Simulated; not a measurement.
## Optical spectrum of NiHS2 (model structure), level by level

Settings are changed, step by step, from a base run on NiHS2 (model structure). The cell was made here by substitution or stacking, whether or not such a phase is known.

Method: DFT, PBE+U, plane-wave PAW, default files, scalar-relativistic, independent-particle optical response without local fields.

### Step 1. The starting structure

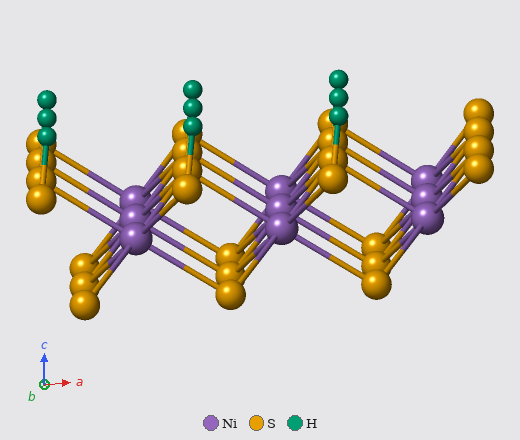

Start, viewed nearly edge on; nickel purple, sulfur orange, hydrogen teal. 3×3×1 cells are drawn. Some periodic images of atoms are drawn too.

The cell holds 4 atoms: 1 Ni, 2 S and 1 H. Cell: a = 3.774 Å, b = 3.774 Å, c = 31.395 Å, α = 90.0°, β = 90.0°, γ = 56.1°. All O replaced by S in a single layer of NiHO2. Vacuum lies along c. The height across the vacuum is the one that the program set for its solve, not the one typed.

### Step 2. Relaxation

Spectra hang on bond lengths, so the cell is first brought to its minimum.

This step: DFT, PBE+U, plane-wave PAW, default files, scalar-relativistic, relaxation.

Input file input.yaml:

```yaml
crystal:
  lattice:
    - [3.77393995, 0.0, 0.0]
    - [2.10405227, 3.13298369, 0.0]
    - [0.0, 0.0, 19.05109177]
  atoms:
    - { symbol: Ni, position: [0.64932007, 0.64932007, 0.46423671], spin: 1.0 }
    - { symbol: S, position: [0.0, 0.0, 0.5298526] }
    - { symbol: S, position: [0.29886798, 0.29886798, 0.40033677] }
    - { symbol: H, position: [0.03902618, 0.03902618, 0.59966323] }
  periodic: [true, true, false]
magnetization:
  spin_polarized: true
kpoints:
  mp_grid: { grid: [9, 9, 1] }
scf:
  occupations: { method: fermi_dirac, width: 0.05 }
hamiltonian:
  xc: pbe
  pseudopotentials: { kind: paw }
  hubbard: [{ species: Ni, l: d, u_eff: 6.2 }]
output:
  forces: true
  stress: true
relax:
  f_tol: 0.02
  max_steps: 50
  cell: {}
```

Run with:

```bash
$ dft run input.yaml --threads 4 --pin off --max-ram 8192MiB --backend cpu --events-out ev --progress --plain --runs-dir out
```

Numbers of over 12 decimals in the logs are rounded to 6 here.

The program printed:

```text
[...]
cell:  # Å, volume = 352.6729 Å³
    - [3.725362, 0.068343, 0]
    - [2.133705, 3.054553, 0]
    - [0, 0, 31.394773]
  atoms:
    - { symbol: Ni, position: [0.571666, 0.571666, 0.282277] }
    - { symbol: S, position: [-0.000425588, -0.000425588, 0.330197] }
    - { symbol: S, position: [0.234938, 0.234938, 0.247301] }
    - { symbol: H, position: [0.181036, 0.181036, 0.350286] }
[key lines of the parts left out:]
SCF converged after 17 iterations
Magnetization: 1.0000 μB (16.0000 up, 15.0000 down)
Free energy (F): -7657.783552 eV
Fermi energy:    -5.495505 eV
P = ½ c Tr σ = -0.0042 N/m
```

Wall time 4.5 min (4 threads of Arm Neoverse V2, shared host); peak memory 1.5 GiB.

With the open boundary the program solves in a cell lengthened to 31.4 Å along the normal; volumes below are of that cell.

The steps of the relaxation:

| step | energy less that of the first step (eV) | largest force component (eV/Å) | volume (Å³) |
| --- | --- | --- | --- |
| 1 | 0.0000 | 0.5635 | 371.20 |
| 2 | -0.0662 | 0.4310 | 362.71 |
| 3 | -0.1105 | 0.2446 | 351.50 |
| 4 | -0.1337 | 0.5169 | 338.46 |
| 5 | -0.1645 | 0.3189 | 336.15 |
| 6 | -0.2106 | 0.4667 | 340.80 |
| 7 | -0.2189 | 1.0072 | 352.08 |
| 8 | -0.2429 | 0.7512 | 352.41 |
| 9 | -0.2663 | 0.0454 | 351.80 |
| 10 | -0.2663 | 0.0462 | 351.97 |
| 11 | -0.2664 | 0.0389 | 352.20 |
| 12 | -0.2666 | 0.0051 | 352.73 |
| 13 | -0.2666 | 0.0042 | 352.67 |
| 14* | -0.2656 | 0.0049 | 352.67 |
| 14* | -0.2656 | 0.0049 | 352.67 |

Relaxation steps marked * repeat the geometry before them on a plane-wave basis chosen anew for their cell, so energy and pressure can jump there.

| cell as run | before | after | change |
| --- | --- | --- | --- |
| a (Å) | 3.774 | 3.726 | -1.3 % |
| b (Å) | 3.774 | 3.726 | -1.3 % |
| γ (°) | 56.12 | 54.01 | -3.7 % |

The atoms that moved most (Å, along periodic axes as changes of fractional coordinates times the final cell, across vacuum about the mean position):

| atom | dx | dy | dz | length |
| --- | --- | --- | --- | --- |
| H4 | 0.832 | 0.443 | -0.427 | 1.035 |
| Ni1 | -0.455 | -0.243 | 0.018 | 0.516 |
| S3 | -0.375 | -0.200 | 0.137 | 0.446 |
| S2 | -0.002 | -0.001 | 0.272 | 0.272 |

Final coordinates:

```cif
data_structure
_symmetry_space_group_name_H-M 'P 1'
_symmetry_Int_Tables_number 1
_cell_length_a 3.7260
_cell_length_b 3.7260
_cell_length_c 31.3948
_cell_angle_alpha 90.000
_cell_angle_beta 90.000
_cell_angle_gamma 54.013
_cell_volume 352.67
loop_
_atom_site_label
_atom_site_type_symbol
_atom_site_fract_x
_atom_site_fract_y
_atom_site_fract_z
_atom_site_occupancy
Ni1 Ni 0.57167 0.57167 0.28228 1
S2 S 0.99957 0.99957 0.33020 1
S3 S 0.23494 0.23494 0.24730 1
H4 H 0.18104 0.18104 0.35029 1
```

The relaxation ends with a largest force component of 0.0049 eV/Å.

### Step 3. Spectrum

With the density converged, the vertical transitions are summed over the zone.

This step: DFT, PBE+U, plane-wave PAW, default files, scalar-relativistic, independent-particle optical response without local fields.

Input file input.yaml:

```yaml
crystal:
  lattice:
    - [3.7253617935, 0.0683432056, 0.0]
    - [2.1337048796, 3.0545531217, 0.0]
    - [0.0, 0.0, 31.3947733633]
  atoms:
    - { symbol: Ni, position: [0.5716659949, 0.5716659949, 0.2822766231], spin: 1.0 }
    - { symbol: S, position: [-0.0004255885, -0.0004255885, 0.3301969632] }
    - { symbol: S, position: [0.234938265, 0.234938265, 0.247300917] }
    - { symbol: H, position: [0.1810355586, 0.1810355586, 0.3502861015] }
  periodic: [true, true, false]
magnetization:
  spin_polarized: true
kpoints:
  mp_grid: { grid: [12, 12, 1] }
scf:
  occupations: { method: fermi_dirac, width: 0.1 }
hamiltonian:
  xc: pbe
  pseudopotentials: { kind: paw }
  hubbard: [{ species: Ni, l: d, u_eff: 6.2 }]
output:
  optics:
    e_range: [0, 10]
    de: 0.05
    sigma: 0.1
    drude_damping: 0.1
    nscf_kmesh: { grid: [20, 20, 1] }
    bands: { spectra_wanted_up_to: 10 }
```

The program printed:

```text
[...]
Crystal: 4 atoms, lattice volume = 352.673 Å³
Basis set: ecut = 420 eV, 6887 PW (Γ)
Bands: 20, of which v1, the nominal top of the filled ones, is band 16 counted from 1 (15 counted from 0)
[...]
k-points: 43 of 144 (time reversal used)
[...]
SCF 1 converged in 47 iterations: F = -7657.789177 eV  dr2 = 1.52e-12
[...]
k-points: 74 of 144 (time reversal used)
[...]
SCF converged after 47 iterations
Magnetization: 1.0013 μB (16.0007 up, 14.9993 down)
[...]
Free energy (F): -7657.789177 eV
[...]
Fermi energy:    -5.532187 eV
[...]
(head of the table of spectra)
# intraband_term = drude
# n_periodic_directions = 2
# eps1_interband_at_0(xx yy zz xy xz yz) = 4.462335 6.539782 2.179110 -1.546684 -0.360522 -0.192159
# eps1_interband_at_0_completed(xx yy zz) = 4.478432 6.555749 2.195857
# k_sum = mesh_cells
# eps2_relative_error = 0.0005
# drude_weight_relative_error = 0.0134
# eps1_interband_at_0_relative_error = 0.0037
# f_sum_interband_n_eff(xx yy zz) = 14.535391 14.475274 14.391174
# f_sum_interband_n_eff_momentum_only(xx yy zz) = 15.749301 15.695599 15.702511
# fermi_ev = -5.532939
# fermi_mp_grid = 20 20 1
# fermi_mp_shift = 0 0 0
# occupation_method = fermi_dirac
# smearing_width_ev = 1e-1
# drude_damping_ev = 1e-1
# drude_plasma_energy_squared_ev2(xx yy zz xy xz yz) = 0.320552 0.378576 0.000000 -0.043199 0.000000 0.000000
# drude_plasma_energy_ev(xx yy zz) = 0.566173 0.615285 0.000000
# f_sum_intraband_n_eff(xx yy zz) = 0.081989 0.096830 0.000000
# f_sum_n_eff(xx yy zz) = 14.617380 14.572105 14.391174 of n_electrons = 31.000000
```

Elapsed: 9.1 min, on 4 threads; peak memory 4.6 GiB.

Numbers from this step:

| Property | Result |
| --- | --- |
| magnetization | 1.001 μB |
| absolute magnetization | 1.577 μB |
| site moments | 1.189, -0.007236, -0.1270, 0.003172 μB |
| strongest absorbance peak | 7.455 eV |
| peak absorbance | 14.90 % |
| bands summed | 56 |
| spectra valid up to | 15.75 eV |
| program's estimate of the k-sum error in Im epsilon | 0.05 % |
| electrons in the f-sum | 14.62 |

The absorbance of the free sheet has structure finer than the step of the table below, so its rows give means over 0.5 eV, whole bins alone (the curve runs from 0.3 to 10 eV). Peaks (eV: height): E ∥ x 3.15: 6.30, 4.35: 4.71, 5.35: 6.42, 7.45: 14.9, 8.90: 13.2; E ∥ y 0.85: 7.90, 1.75: 7.18, 3.15: 7.13, 4.60: 4.77, 5.35: 6.57, 7.60: 12.1, 8.70: 13.3.

Absorbance of the free sheet against photon energy; means over each step:

| photon energy (eV) | E ∥ x (%) | E ∥ y (%) |
| --- | --- | --- |
| 1.0 | 2.87 | 6.89 |
| 1.5 | 2.19 | 4.53 |
| 2.0 | 3.12 | 6.44 |
| 2.5 | 3.13 | 4.45 |
| 3.0 | 4.51 | 4.74 |
| 3.5 | 2.23 | 3.01 |
| 4.0 | 2.81 | 2.63 |
| 4.5 | 4.48 | 4.44 |
| 5.0 | 4.45 | 4.82 |
| 5.5 | 5.14 | 5.51 |
| 6.0 | 7.79 | 6.72 |
| 6.5 | 9.21 | 7.10 |
| 7.0 | 9.92 | 8.51 |
| 7.5 | 14.0 | 11.2 |
| 8.0 | 10.6 | 10.2 |
| 8.5 | 10.9 | 12.1 |
| 9.0 | 12.5 | 12.5 |
| 9.5 | 9.88 | 8.48 |

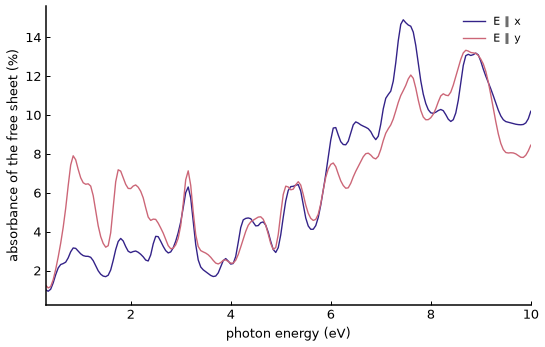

Absorbance of the free sheet, plotted against photon energy.

### Step 4. Cutoff, 300 eV

The plane-wave cutoff bounds the basis of the wave functions.

input.yaml, as its differences from that of step 3:

```diff
@@ -21,2 +21,4 @@
   hubbard: [{ species: Ni, l: d, u_eff: 6.2 }]
+basis:
+  ecutwfc: 300
 output:
```

The program printed:

```text
Warning: basis.ecutwfc = 300 eV is below the records' recommended 420 eV, and the density's cutoff is lower with it unless basis.ecutrho_ratio is high enough to keep the records' density cutoff: compare with a run at a higher cutoff
[...]
Crystal: 4 atoms, lattice volume = 352.673 Å³
Basis set: ecut = 300 eV, 4225 PW (Γ)
Bands: 20, of which v1, the nominal top of the filled ones, is band 16 counted from 1 (15 counted from 0)
[...]
k-points: 43 of 144 (time reversal used)
[...]
SCF 1 converged in 45 iterations: F = -7657.465922 eV  dr2 = 6.45e-12
[...]
k-points: 74 of 144 (time reversal used)
[...]
SCF converged after 45 iterations
Magnetization: 1.0015 μB (16.0007 up, 14.9993 down)
[...]
Free energy (F): -7657.465922 eV
[...]
Fermi energy:    -5.543806 eV
[...]
(head of the table of spectra)
# intraband_term = drude
# n_periodic_directions = 2
[...]
# eps1_interband_at_0_completed(xx yy zz) = 4.542334 6.691641 2.202092
# k_sum = mesh_cells
# eps2_relative_error = 0.0005
# drude_weight_relative_error = 0.0129
# eps1_interband_at_0_relative_error = 0.0037
# f_sum_interband_n_eff(xx yy zz) = 14.470061 14.401678 14.317399
# f_sum_interband_n_eff_momentum_only(xx yy zz) = 15.681897 15.617236 15.630250
# fermi_ev = -5.544490
# fermi_mp_grid = 20 20 1
# fermi_mp_shift = 0 0 0
# occupation_method = fermi_dirac
# smearing_width_ev = 1e-1
# drude_damping_ev = 1e-1
[...]
# drude_plasma_energy_ev(xx yy zz) = 0.566754 0.618903 0.000000
# f_sum_intraband_n_eff(xx yy zz) = 0.082157 0.097972 0.000000
# f_sum_n_eff(xx yy zz) = 14.552218 14.499651 14.317399 of n_electrons = 31.000000
```

It took 5 min on 4 threads; peak memory 3.7 GiB.

Numbers from this step:

```
absolute magnetization    : 1.619 μB
site moments              : 1.180, -0.006686, -0.1227, 0.003158 μB
strongest absorbance peak : 7.461 eV
peak absorbance           : 14.77 %
spectra valid up to       : 15.73 eV
electrons in the f-sum    : 14.55
```

The absorbance of the free sheet, E ∥ x has structure finer than the step of the table below, so its rows give means over 0.5 eV, whole bins alone (the curve runs from 0.3 to 10 eV). Peaks (eV: height): base run 3.15: 6.30, 4.35: 4.71, 5.35: 6.42, 7.45: 14.9, 8.90: 13.2; cutoff, 300 eV 3.10: 6.14, 5.30: 6.45, 7.45: 14.8, 8.90: 13.1.

The runs together, line E ∥ x. Absorbance of the free sheet, E ∥ x against photon energy; means over each step:

| photon energy (eV) | base run (%) | cutoff, 300 eV (%) |
| --- | --- | --- |
| 1.0 | 2.87 | 2.87 |
| 1.5 | 2.19 | 2.35 |
| 2.0 | 3.12 | 3.08 |
| 2.5 | 3.13 | 3.17 |
| 3.0 | 4.51 | 4.54 |
| 3.5 | 2.23 | 2.15 |
| 4.0 | 2.81 | 2.90 |
| 4.5 | 4.48 | 4.24 |
| 5.0 | 4.45 | 4.48 |
| 5.5 | 5.14 | 5.03 |
| 6.0 | 7.79 | 7.66 |
| 6.5 | 9.21 | 9.01 |
| 7.0 | 9.92 | 9.84 |
| 7.5 | 14.0 | 13.8 |
| 8.0 | 10.6 | 10.8 |
| 8.5 | 10.9 | 10.9 |
| 9.0 | 12.5 | 12.5 |
| 9.5 | 9.88 | 9.93 |

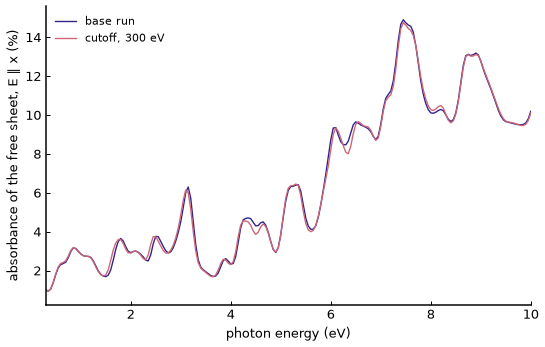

Absorbance of the free sheet, E ∥ x against photon energy.

The strongest peak stays at 7.46 eV, in 55 % of the base run's time.

### Step 5. Functional LDA

The cell stays as it is, so only the potential changes with the functional.

This step: DFT, LDA+U, plane-wave PAW, default files, scalar-relativistic, independent-particle optical response without local fields.

input.yaml, as its differences from that of step 4:

```diff
@@ -18,7 +18,5 @@
 hamiltonian:
-  xc: pbe
+  xc: lda
   pseudopotentials: { kind: paw }
   hubbard: [{ species: Ni, l: d, u_eff: 6.2 }]
-basis:
-  ecutwfc: 300
 output:
```

The program printed:

```text
[...]
Crystal: 4 atoms, lattice volume = 352.673 Å³
Basis set: ecut = 420 eV, 6887 PW (Γ)
Bands: 20, of which v1, the nominal top of the filled ones, is band 16 counted from 1 (15 counted from 0)
[...]
k-points: 43 of 144 (time reversal used)
[...]
SCF 1 converged in 46 iterations: F = -7525.654313 eV  dr2 = 4.49e-12
[...]
k-points: 74 of 144 (time reversal used)
[...]
SCF 2 converged in 4 iterations: F = -7525.654313 eV  dr2 = 6.98e-8
[...]
SCF converged after 46 iterations
Magnetization: 1.0018 μB (16.0009 up, 14.9991 down)
[...]
Free energy (F): -7525.654313 eV
[...]
Fermi energy:    -5.692138 eV
[...]
(head of the table of spectra)
# intraband_term = drude
# n_periodic_directions = 2
[...]
# eps1_interband_at_0_completed(xx yy zz) = 4.236189 6.253613 2.262639
# k_sum = mesh_cells
# eps2_relative_error = 0.0004
# drude_weight_relative_error = 0.0126
# eps1_interband_at_0_relative_error = 0.0037
# f_sum_interband_n_eff(xx yy zz) = 14.454923 14.397781 14.314353
# f_sum_interband_n_eff_momentum_only(xx yy zz) = 15.763757 15.713383 15.724503
# fermi_ev = -5.693451
# fermi_mp_grid = 20 20 1
# fermi_mp_shift = 0 0 0
# occupation_method = fermi_dirac
# smearing_width_ev = 1e-1
# drude_damping_ev = 1e-1
[...]
# drude_plasma_energy_ev(xx yy zz) = 0.567690 0.610677 0.000000
# f_sum_intraband_n_eff(xx yy zz) = 0.082429 0.095385 0.000000
# f_sum_n_eff(xx yy zz) = 14.537352 14.493166 14.314353 of n_electrons = 31.000000
```

Run time: 8.7 min. Hardware: 4 threads; peak memory 4.6 GiB; 29 min of CPU time.

This step gave:

```
magnetization                                       : 1.002 μB
absolute magnetization                              : 1.301 μB
site moments                                        : 1.044, -0.003701, -0.04956, 0.003088 μB
strongest absorbance peak                           : 7.295 eV
peak absorbance                                     : 14.73 %
bands summed                                        : 55
spectra valid up to                                 : 15.40 eV
program's estimate of the k-sum error in Im epsilon : 0.04 %
electrons in the f-sum                              : 14.54
```

The absorbance of the free sheet, E ∥ x has structure finer than the step of the table below, so its rows give means over 0.5 eV, whole bins alone (the curve runs from 0.3 to 10 eV). Peaks (eV: height): base run 3.15: 6.30, 4.35: 4.71, 5.35: 6.42, 7.45: 14.9, 8.90: 13.2; functional LDA 2.70: 6.22, 3.85: 6.10, 4.95: 7.27, 7.30: 14.7, 8.65: 13.5.

The runs together, line E ∥ x. Absorbance of the free sheet, E ∥ x against photon energy; means over each step:

| photon energy (eV) | base run (%) | functional LDA (%) |
| --- | --- | --- |
| 1.0 | 2.87 | 2.81 |
| 1.5 | 2.19 | 3.49 |
| 2.0 | 3.12 | 3.29 |
| 2.5 | 3.13 | 4.75 |
| 3.0 | 4.51 | 3.59 |
| 3.5 | 2.23 | 2.74 |
| 4.0 | 2.81 | 3.70 |
| 4.5 | 4.48 | 3.81 |
| 5.0 | 4.45 | 6.03 |
| 5.5 | 5.14 | 5.03 |
| 6.0 | 7.79 | 8.83 |
| 6.5 | 9.21 | 9.13 |
| 7.0 | 9.92 | 10.7 |
| 7.5 | 14.0 | 13.3 |
| 8.0 | 10.6 | 10.1 |
| 8.5 | 10.9 | 12.1 |
| 9.0 | 12.5 | 11.1 |
| 9.5 | 9.88 | 9.03 |

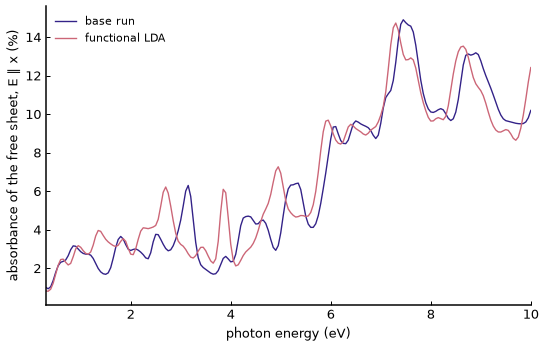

Absorbance of the free sheet, E ∥ x, plotted against photon energy.

The strongest peak goes from 7.46 to 7.30 eV, at about the same cost.

### Step 6. A changed input

In this try the input is made faulty on purpose, to show what that does.

This step: DFT, PBE+U, plane-wave PAW, default files, scalar-relativistic, independent-particle optical response without local fields.

input.yaml, as its differences from that of step 5:

```diff
@@ -17,4 +17,5 @@
   occupations: { method: fermi_dirac, width: 0.1 }
+  max_iter: 60
 hamiltonian:
-  xc: lda
+  xc: pbe
   pseudopotentials: { kind: paw }
@@ -27,3 +28,4 @@
     drude_damping: 0.1
-    nscf_kmesh: { grid: [20, 20, 1] }
+    nscf_kmesh: { grid: [1, 1, 1] }
     bands: { spectra_wanted_up_to: 10 }
+    kdotp_interpolation: "off"
```

The program printed:

```text
[...]
Crystal: 4 atoms, lattice volume = 352.673 Å³
Basis set: ecut = 420 eV, 6887 PW (Γ)
Bands: 20, of which v1, the nominal top of the filled ones, is band 16 counted from 1 (15 counted from 0)
Symmetry: 2 space group operations
[...]
k-points: 43 of 144 (time reversal used)
[...]
Starting moments: Σ|m| = 1 μB on 1 of 4 sites
[...]
SCF iter   1: F=—  HF=-7658.257769 eV  |F-HF|=—  |Δ(HF+E_count)|=         —  Δρ=5.05e-2 (↑1.77e-2 ↓5.05e-2)  dr2=1.52e1  dr2_m=9.76e-1  M=0.268 μB ∫|m|=0.357 μB  β_m=0.30  ethr=3.10e-3  ⟨swp⟩=12.4  Hψ=13779  notcnv=0
[...]
SCF iter  47: F=-7657.789177 eV  HF=-7657.789177 eV  |F-HF|=1.64e-11  |Δ(HF+E_count)|=  2.64e-11  Δρ=1.42e-8 (↑5.45e-9 ↓1.42e-8)  dr2=1.52e-12  dr2_m=2.26e-13  M=1.001 μB ∫|m|=1.578 μB  ethr=1.00e-12  ⟨swp⟩=3.8  Hψ=7121  notcnv=0
SCF 1 converged in 47 iterations: F = -7657.789177 eV  dr2 = 1.52e-12
[...]
Symmetry: 1 space group operations
k-points: 74 of 144 (time reversal used)
[...]
SCF iter   4: F=—  HF=-7657.789176 eV  |F-HF|=—  |Δ(HF+E_count)|=   1.05e-4  Δρ=2.69e-5 (↑2.08e-5 ↓2.69e-5)  dr2=7.63e-6  dr2_m=8.37e-8  M=1.001 μB ∫|m|=1.578 μB  ethr=5.99e-7  ⟨swp⟩=1.2  Hψ=6671  notcnv=0
an SCF along what the orbitals of the run's state read of its open shells (or to have them read: on a GPU, or by another smearing), with 1 of the crystal's symmetry operations given up (74 k-points in place of 43), reached no lower state that the run goes on to. This is no proof of a minimum
NSCF: frozen V_eff on 1 k-points
SCF converged after 47 iterations
Magnetization: 1.0013 μB (16.0007 up, 14.9993 down)
Absolute magnetization: 1.5770 μB (∫|ρ↑−ρ↓|, with the PAW one-centre terms)
[...]
Per-site moments (μB) at R_I (Å): [(1.188579, 0.944574), (-0.00723597, 0.560952), (-0.127006, 0.944574), (0.00317195, 0.560952)]
Free energy (F): -7657.789177 eV
[...]
Internal energy: -7657.768171 eV  (E = F + TS)
E sigma→0 (E₀):  -7657.778674 eV
Entropy (-TS):   -0.021006 eV (-5.252 meV/atom)
Fermi energy:    -5.532187 eV
[...]
--- Band table (eV; the first three rows and the last of 86) ---
  k-point 0 ↑: bands = [... 12 lower, -8.0215, -6.0442, -6.0413, -5.3929, -4.2977, -1.8893, -1.0811, -0.4692]
  k-point 1 ↑: bands = [... 12 lower, -8.0786, -6.4174, -5.9658, -5.4849, -4.6240, -1.7201, -0.9698, -0.3432]
  k-point 2 ↑: bands = [... 12 lower, -8.2657, -7.1218, -5.9754, -5.7897, -5.1787, -1.4028, -0.7176, -0.0080]
  k-point 42 ↓: bands = [... 12 lower, -7.8021, -6.9634, -6.7694, -3.7435, -3.6174, -1.5981, 0.2414, 1.6499]
  the weakly bound empty levels are not read free of the cell's end (hubbard_term)
Occupation matrices written to <dir>
```

It took 2.1 min on 4 threads; peak memory 2.2 GiB.

The run finished. A setting was moved off its sound value on purpose, so it serves as a test and not as the result.

The fault put into the input: one k-point with the interpolation off (output.optics.kdotp_interpolation = "off" and output.optics.nscf_kmesh.grid = [1, 1, 1]).

The cure is to go back to the base run's input.

The absorbance of the free sheet, E ∥ x has structure finer than the step of the table below, so its rows give means over 0.5 eV, whole bins alone (the curve runs from 0.3 to 10 eV). Peaks (eV: height): sound run 3.15: 6.30, 4.35: 4.71, 5.35: 6.42, 7.45: 14.9, 8.90: 13.2; this run 4.20: 24.5, 4.95: 24.0, 5.35: 44.9, 6.15: 37.6, 7.00: 42.9, 7.55: 36.2, 8.05: 19.2.

The runs together, line E ∥ x. The absorbance of the free sheet, E ∥ x by photon energy; means over each step:

| photon energy (eV) | sound run (%) | this run (%) |
| --- | --- | --- |
| 1.0 | 2.87 | 1.33 |
| 1.5 | 2.19 | 3.11 |
| 2.0 | 3.12 | 3.05 |
| 2.5 | 3.13 | 7.09 |
| 3.0 | 4.51 | 0.357 |
| 3.5 | 2.23 | 4.59 |
| 4.0 | 2.81 | 7.97 |
| 4.5 | 4.48 | 6.93 |
| 5.0 | 4.45 | 17.1 |
| 5.5 | 5.14 | 17.9 |
| 6.0 | 7.79 | 18.5 |
| 6.5 | 9.21 | 6.91 |
| 7.0 | 9.92 | 25.6 |
| 7.5 | 14.0 | 19.4 |
| 8.0 | 10.6 | 11.9 |
| 8.5 | 10.9 | 9.47 |
| 9.0 | 12.5 | 11.9 |
| 9.5 | 9.88 | 11.2 |

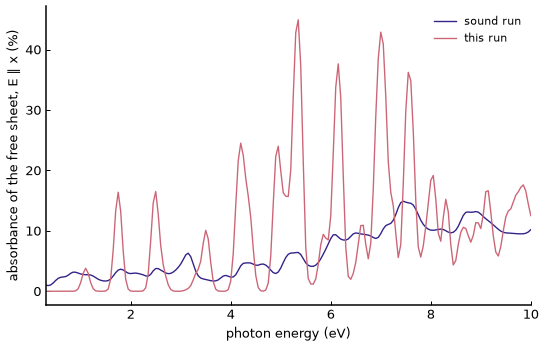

Absorbance of the free sheet, E ∥ x, plotted against photon energy.

[end of part 1 of 2]

[Logs are printed without paths, hosts, clocks, repeated set-up lines and the standing remarks that a program may print on its own settings, such as how far it seeks lower states.]

[Hosts, paths, dates, database ids (printed as entryN), source tags and the programs' standing remarks are cut or masked in the printed files.]
